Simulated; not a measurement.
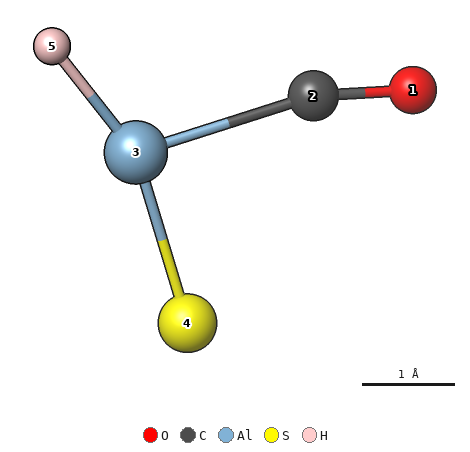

Figure 1. The input geometry (ball-and-stick view, seen at a tilt; atoms are numbered from 1 in the order of the input). Sticks mark near contacts. Bond lengths as drawn: Al–C 2.08 Å, Al–H 1.57 Å, Al–S 2.03 Å and C–O 1.13 Å.

**Molecular dynamics of CHAlOS (part 1 of 2)**

The run: molecular dynamics of CHAlOS. Method and program: RKS r2SCAN-d4/6-31G*.

The geometry comes from this level: PBE0-D4/def2-TZVP. Figures and captions count atoms from 1; the log counts them from 0 in places.

The input
```yaml
crystal:
  periodic: [false, false, false]
  atoms:
    - {symbol: O, position_ang: [-0.341035, -1.806690, 1.267168]}
    - {symbol: C, position_ang: [0.025552, -0.874436, 0.751509]}
    - {symbol: Al, position_ang: [0.267589, 0.775392, -0.488015]}
    - {symbol: S, position_ang: [-1.464340, 0.231955, -1.407892]}
    - {symbol: H, position_ang: [1.562135, 1.600078, -0.164170]}
basis:
  gaussian: {orbitals: "6-31G*"}
hamiltonian: {xc: {name: r2SCAN}, dispersion: d4}
md: {timestep: 2 fs, n_steps: 30, ensemble: nvt_nose_hoover, temperature: 1500, initial_velocities: maxwell_boltzmann, seed: 674}
```

Run on 2 threads of Arm Neoverse V1, 23 GiB of memory available, shared host.

Run as:
```bash
dft run in.yaml --threads 2 --pin off --events-out ev --progress --plain --max-ram 4352MiB
```

The program's output
```
Functional definition: r2SCAN
  name "r2SCAN"
  cite "Furness, Kaplan, Ning, Perdew & Sun, J. Phys. Chem. Lett. 11, 8208 (2020) doi:10.1021/acs.jpclett.0c02405"
  cite "Furness, Kaplan, Ning, Perdew & Sun, J. Phys. Chem. Lett. 11, 9248 (2020) doi:10.1021/acs.jpclett.0c03077"
  parent r2scan
  parameter k0 = 0.174
  parameter k1 = 0.065
  parameter a1 = 4.9479
  exchange = r2scan_x(k0 = k0, k1 = k1, a1 = a1)
  correlation = r2scan_c
752 factors; their error is unknown
mean field evaluation 1: about -20525.1403 eV, gradient 3.5e1 eV
mean field evaluation 2: about -20480.7493 eV, gradient 1.1e2 eV
mean field evaluation 4: about -20527.7245 eV, gradient 2.0e1 eV
mean field evaluation 8: about -20528.7914 eV, gradient 6.8e-2 eV
mean field evaluation 16: about -20528.7582 eV, gradient 8.2e-6 eV
mean field -20528.75818021 eV, -754.4179482306 hartree, gradient 8.5e-6 eV, S^2 0.000000; 0 other end points of the search recorded, 0 dependent functions left out
the calculation of the forces begins
reference -20528.75819106 eV, -754.4179486295 hartree; 22, 22 occupied and 48, 48 virtual orbitals, 752 factors
md step     0: t =     0.00 fs  T =  1500.0 K  F+E_penalty+E_count = -20528.78361911 eV  E_kin = 0.581670 eV  conserved = -20528.20194912 eV  (28 SCF iters)
these checks for a lower state are left out or cut short: starts, cluster_reference, orbital_swaps, neighbouring_geometries, increment
752 factors; their error is unknown
mean field -20528.69259766 eV, -754.4155381165 hartree, gradient 2.6e-5 eV, S^2 0.000000; 0 other end points of the search recorded, 0 dependent functions left out
the calculation of the forces begins
reference -20528.69260855 eV, -754.4155385168 hartree; 22, 22 occupied and 48, 48 virtual orbitals, 752 factors
md step     1: t =     2.00 fs  T =  1363.5 K  F+E_penalty+E_count = -20528.71804091 eV  E_kin = 0.528723 eV  conserved = -20528.18932276 eV  (32 SCF iters, 5 dispersion substeps)
[... from here on the SCF iterations and repeated set-up lines of each step are left out, up to the last step ...]
md step     2: t =     4.00 fs  T =  1354.0 K  F+E_penalty+E_count = -20528.72238979 eV  E_kin = 0.525035 eV  conserved = -20528.19739827 eV  (33 SCF iters, 5 dispersion substeps)
md step     3: t =     6.00 fs  T =  1283.9 K  F+E_penalty+E_count = -20528.70088657 eV  E_kin = 0.497883 eV  conserved = -20528.20312667 eV  (34 SCF iters, 5 dispersion substeps)
md step     4: t =     8.00 fs  T =   973.2 K  F+E_penalty+E_count = -20528.57165160 eV  E_kin = 0.377396 eV  conserved = -20528.19450073 eV  (33 SCF iters, 5 dispersion substeps)
md step     5: t =    10.00 fs  T =   677.9 K  F+E_penalty+E_count = -20528.45107312 eV  E_kin = 0.262891 eV  conserved = -20528.18860445 eV  (33 SCF iters, 5 dispersion substeps)
md step     6: t =    12.00 fs  T =   605.0 K  F+E_penalty+E_count = -20528.42707718 eV  E_kin = 0.234595 eV  conserved = -20528.19314914 eV  (33 SCF iters, 5 dispersion substeps)
md step     7: t =    14.00 fs  T =   600.3 K  F+E_penalty+E_count = -20528.43285024 eV  E_kin = 0.232771 eV  conserved = -20528.20108963 eV  (33 SCF iters, 5 dispersion substeps)
md step     8: t =    16.00 fs  T =   436.9 K  F+E_penalty+E_count = -20528.36337157 eV  E_kin = 0.169412 eV  conserved = -20528.19536029 eV  (33 SCF iters, 5 dispersion substeps)
md step     9: t =    18.00 fs  T =   308.2 K  F+E_penalty+E_count = -20528.30400940 eV  E_kin = 0.119508 eV  conserved = -20528.18626476 eV  (33 SCF iters, 5 dispersion substeps)
md step    10: t =    20.00 fs  T =   451.7 K  F+E_penalty+E_count = -20528.36925433 eV  E_kin = 0.175148 eV  conserved = -20528.19633995 eV  (32 SCF iters, 5 dispersion substeps)
md step    11: t =    22.00 fs  T =   604.7 K  F+E_penalty+E_count = -20528.43188192 eV  E_kin = 0.234484 eV  conserved = -20528.20040028 eV  (34 SCF iters, 5 dispersion substeps)
md step    12: t =    24.00 fs  T =   606.4 K  F+E_penalty+E_count = -20528.42447161 eV  E_kin = 0.235130 eV  conserved = -20528.19333977 eV  (33 SCF iters, 5 dispersion substeps)
md step    13: t =    26.00 fs  T =   658.8 K  F+E_penalty+E_count = -20528.44033893 eV  E_kin = 0.255464 eV  conserved = -20528.19003598 eV  (33 SCF iters, 5 dispersion substeps)
md step    14: t =    28.00 fs  T =   868.4 K  F+E_penalty+E_count = -20528.52668459 eV  E_kin = 0.336740 eV  conserved = -20528.19664909 eV  (34 SCF iters, 5 dispersion substeps)
md step    15: t =    30.00 fs  T =  1012.1 K  F+E_penalty+E_count = -20528.58768285 eV  E_kin = 0.392461 eV  conserved = -20528.20395959 eV  (32 SCF iters, 5 dispersion substeps)
md step    16: t =    32.00 fs  T =   901.1 K  F+E_penalty+E_count = -20528.53377057 eV  E_kin = 0.349421 eV  conserved = -20528.19526738 eV  (33 SCF iters, 5 dispersion substeps)
md step    17: t =    34.00 fs  T =   790.6 K  F+E_penalty+E_count = -20528.48460636 eV  E_kin = 0.306595 eV  conserved = -20528.19097411 eV  (30 SCF iters, 5 dispersion substeps)
md step    18: t =    36.00 fs  T =   793.5 K  F+E_penalty+E_count = -20528.49416198 eV  E_kin = 0.307710 eV  conserved = -20528.20145731 eV  (33 SCF iters, 5 dispersion substeps)
md step    19: t =    38.00 fs  T =   638.2 K  F+E_penalty+E_count = -20528.42901506 eV  E_kin = 0.247496 eV  conserved = -20528.19848857 eV  (33 SCF iters, 5 dispersion substeps)
md step    20: t =    40.00 fs  T =   384.4 K  F+E_penalty+E_count = -20528.31979163 eV  E_kin = 0.149075 eV  conserved = -20528.18918720 eV  (32 SCF iters, 5 dispersion substeps)
md step    21: t =    42.00 fs  T =   338.5 K  F+E_penalty+E_count = -20528.29991396 eV  E_kin = 0.131256 eV  conserved = -20528.18828334 eV  (31 SCF iters, 5 dispersion substeps)
md step    22: t =    44.00 fs  T =   533.1 K  F+E_penalty+E_count = -20528.38277948 eV  E_kin = 0.206737 eV  conserved = -20528.19718006 eV  (32 SCF iters, 5 dispersion substeps)
md step    23: t =    46.00 fs  T =   695.1 K  F+E_penalty+E_count = -20528.44537002 eV  E_kin = 0.269527 eV  conserved = -20528.19924991 eV  (32 SCF iters, 5 dispersion substeps)
md step    24: t =    48.00 fs  T =   789.8 K  F+E_penalty+E_count = -20528.46868040 eV  E_kin = 0.306278 eV  conserved = -20528.18869721 eV  (32 SCF iters, 5 dispersion substeps)
md step    25: t =    50.00 fs  T =  1058.0 K  F+E_penalty+E_count = -20528.57672852 eV  E_kin = 0.410268 eV  conserved = -20528.19651559 eV  (32 SCF iters, 5 dispersion substeps)
md step    26: t =    52.00 fs  T =  1294.4 K  F+E_penalty+E_count = -20528.67065707 eV  E_kin = 0.501926 eV  conserved = -20528.20372193 eV  (33 SCF iters, 5 dispersion substeps)
md step    27: t =    54.00 fs  T =  1250.3 K  F+E_penalty+E_count = -20528.64116102 eV  E_kin = 0.484859 eV  conserved = -20528.19674282 eV  (32 SCF iters, 5 dispersion substeps)
md step    28: t =    56.00 fs  T =  1108.9 K  F+E_penalty+E_count = -20528.57557504 eV  E_kin = 0.430008 eV  conserved = -20528.19117135 eV  (32 SCF iters, 5 dispersion substeps)
md step    29: t =    58.00 fs  T =  1066.5 K  F+E_penalty+E_count = -20528.55684991 eV  E_kin = 0.413574 eV  conserved = -20528.19377353 eV  (33 SCF iters, 5 dispersion substeps)
these checks for a lower state are left out or cut short: starts, cluster_reference, orbital_swaps, neighbouring_geometries, increment
752 factors; their error is unknown
mean field -20528.51978473 eV, -754.4091873583 hartree, gradient 2.4e-5 eV, S^2 0.000000; 0 other end points of the search recorded, 0 dependent functions left out
the calculation of the forces begins
reference -20528.51979552 eV, -754.4091877550 hartree; 22, 22 occupied and 48, 48 virtual orbitals, 752 factors
752 factors; their error is unknown
mean field evaluation 256: about -20528.5527 eV, gradient 1.9e-1 eV
mean field -20528.51978473 eV, -754.4091873583 hartree, gradient 2.4e-5 eV, S^2 0.000000; 1 other end points of the search recorded, 0 dependent functions left out
the calculation of the forces begins
reference -20528.51979552 eV, -754.4091877550 hartree; 22, 22 occupied and 48, 48 virtual orbitals, 752 factors
md step    30: t =    60.00 fs  T =  1032.0 K  F+E_penalty+E_count = -20528.54528246 eV  E_kin = 0.400196 eV  conserved = -20528.20044519 eV  (32 SCF iters, 5 dispersion substeps)
```

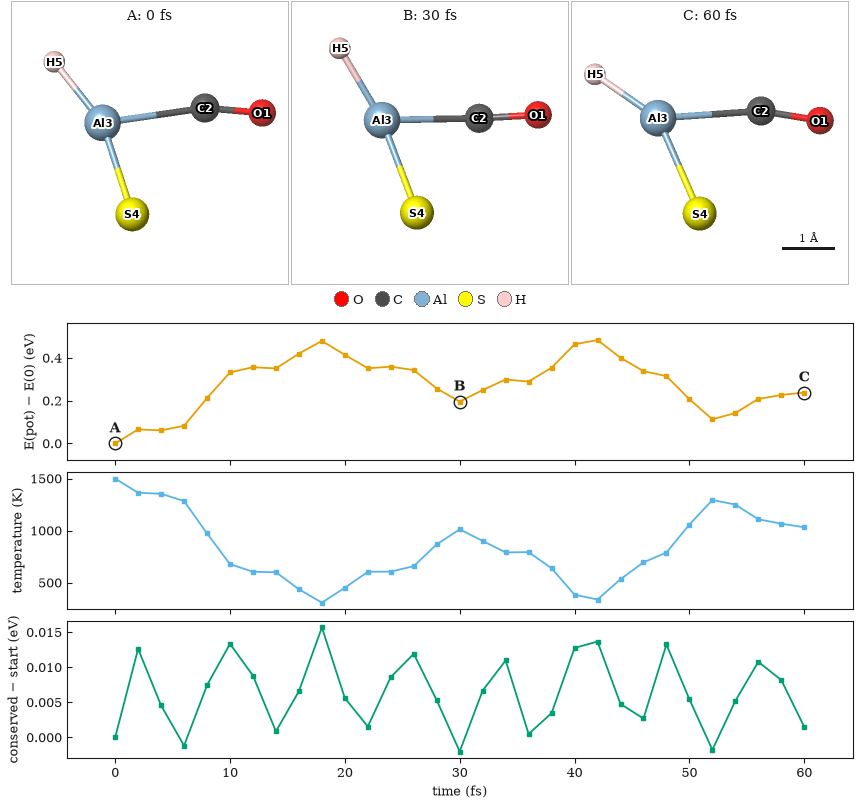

Figure 2. Frames of the molecular dynamics (ball-and-stick, seen at a tilt) above the curves, on which the letters mark them. The trajectory kept here has 31 frames over 60 fs. The temperature starts at 1500 K, ranges from 308 to 1500 K and averages 855 K over the second half. The potential energy ends 0.238 eV above its first value. The conserved quantity stays within 0.018 eV. After an unweighted best fit of the last frame on the first, the root-mean-square displacement is 0.19 Å.

```
Total energy: -20528.54529325 eV, -754.4101247793 hartree
Atom 0 at    -0.480049    -1.766279     1.143874 Å, force     0.715189     0.689427    -0.182717 eV/Å
Atom 1 at     0.016477    -0.831426     0.668482 Å, force    -0.581965    -0.393170     0.164274 eV/Å
Atom 2 at     0.358591     0.868381    -0.456744 Å, force    -1.016471    -0.894754    -0.966699 eV/Å
Atom 3 at    -1.474969     0.115806    -1.328058 Å, force     1.485500     0.888453     0.681626 eV/Å
Atom 4 at     1.778865     1.651304    -0.594127 Å, force    -0.602254    -0.289956     0.303515 eV/Å
Dipole moment:     0.667257     0.232513     0.453858 e Å
```

Trajectory as extended XYZ (Å, eV, eV/Å), 31 frames, from step=0 to step=30
```
5
Properties=species:S:1:pos:R:3:forces:R:3 step=0 time_fs=0.0 energy=-20528.78362 temperature=1500.0
O    -0.3410   -1.8067    1.2672   -0.7999  -1.9604   1.0610
C     0.0256   -0.8744    0.7515    0.8906   2.0415  -1.0586
Al    0.2676    0.7754   -0.4880    0.1383  -0.1258   0.2205
S    -1.4643    0.2320   -1.4079   -0.3076  -0.0236  -0.2268
H     1.5621    1.6001   -0.1642    0.0787   0.0682   0.0039
5
Properties=species:S:1:pos:R:3:forces:R:3 step=1 time_fs=2.0 energy=-20528.71804 temperature=1363.5
O    -0.3489   -1.7918    1.2670   -1.5182  -3.6012   2.0496
C     0.0273   -0.8919    0.7324    1.6650   3.7862  -2.0689
Al    0.2883    0.7817   -0.4794   -0.9088  -0.5715  -0.1883
S    -1.4767    0.2236   -1.4089    0.3662   0.1708   0.1086
H     1.5049    1.6692   -0.1338    0.3958   0.2158   0.0989
5
Properties=species:S:1:pos:R:3:forces:R:3 step=2 time_fs=4.0 energy=-20528.72239 temperature=1354.0
O    -0.3605   -1.7856    1.2718   -0.9818  -2.2756   1.3023
C     0.0343   -0.8971    0.7067    1.1222   2.5172  -1.3427
Al    0.3078    0.7871   -0.4711   -1.4471  -0.7136  -0.4576
S    -1.4886    0.2155   -1.4097    0.9146   0.3009   0.3979
H     1.4627    1.7466   -0.0997    0.3922   0.1711   0.1001
5
Properties=species:S:1:pos:R:3:forces:R:3 step=3 time_fs=6.0 energy=-20528.70089 temperature=1283.9
O    -0.3744   -1.7849    1.2797    0.2936   0.4323  -0.4801
C     0.0450   -0.8943    0.6767   -0.2088  -0.1805   0.4236
Al    0.3251    0.7915   -0.4634   -1.5537  -0.5267  -0.5762
S    -1.4995    0.2077   -1.4101    1.3415   0.3777   0.6354
H     1.4356    1.8305   -0.0618    0.1274  -0.1028  -0.0027
5
Properties=species:S:1:pos:R:3:forces:R:3 step=4 time_fs=8.0 energy=-20528.57165 temperature=973.2
O    -0.3876   -1.7831    1.2865    1.3260   2.3648  -1.9210
C     0.0550   -0.8921    0.6480   -1.3019  -2.1204   1.8609
Al    0.3403    0.7952   -0.4565   -1.5415  -0.2356  -0.6220
S    -1.5087    0.2004   -1.4096    1.6673   0.4296   0.8145
H     1.4134    1.9105   -0.0239   -0.1499  -0.4384  -0.1324
5
Properties=species:S:1:pos:R:3:forces:R:3 step=5 time_fs=10.0 energy=-20528.45107 temperature=677.9
O    -0.3976   -1.7757    1.2886    1.7092   2.8885  -2.4543
C     0.0609   -0.8967    0.6252   -1.7117  -2.6261   2.3987
Al    0.3532    0.7985   -0.4505   -1.6275  -0.0752  -0.6645
S    -1.5159    0.1936   -1.4083    1.9085   0.4776   0.9338
H     1.3854    1.9738    0.0088   -0.2785  -0.6649  -0.2137
5
Properties=species:S:1:pos:R:3:forces:R:3 step=6 time_fs=12.0 energy=-20528.42708 temperature=605.0
O    -0.4035   -1.7613    1.2848    1.3640   2.0575  -1.9694
C     0.0612   -0.9097    0.6102   -1.3425  -1.7309   1.9238
Al    0.3639    0.8018   -0.4455   -1.8722  -0.1567  -0.7392
S    -1.5208    0.1873   -1.4057    2.0753   0.5313   0.9966
H     1.3468    2.0116    0.0334   -0.2246  -0.7012  -0.2118
```

The run behind this (5 atoms in its input) needed 63 s on 2 threads of Arm Neoverse V1. The machine was shared, and the program was a development build.
